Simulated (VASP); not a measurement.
# Structure of MgSc₂Se₄

MgSc₂Se₄ (space group Fd3̄m, No. 227), with a = 11.096 Å. Cell and atoms were relaxed with PBEsol in VASP.

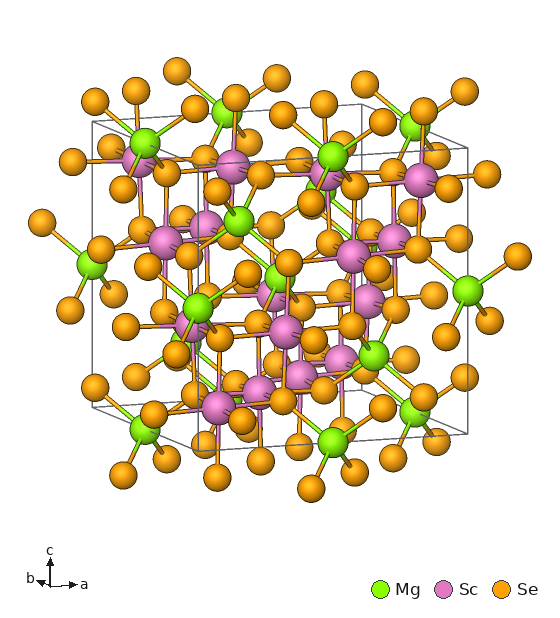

Thin lines mark the conventional cell. Atoms beyond the cell are drawn where they complete the neighbours of those inside.

**By how many Se atoms is Mg surrounded, and in which shape?** Four Se, at the corners of a regular tetrahedron, 2.55 Å away.

**How many Se atoms surround each Sc, and how are they arranged?** Six Se, at the corners of an octahedron, 2.69 Å away.

**And seen from Se: to which atoms is it bound?** To one Mg and three Sc.

Run time: 2.2 min on 8 MPI ranks of AMD EPYC 7R43 (Zen 3), shared host (VASP, cell relaxation, PBEsol, MgSc2Se4, 14 atoms, k-mesh 4×4×4, cutoff 400 eV).
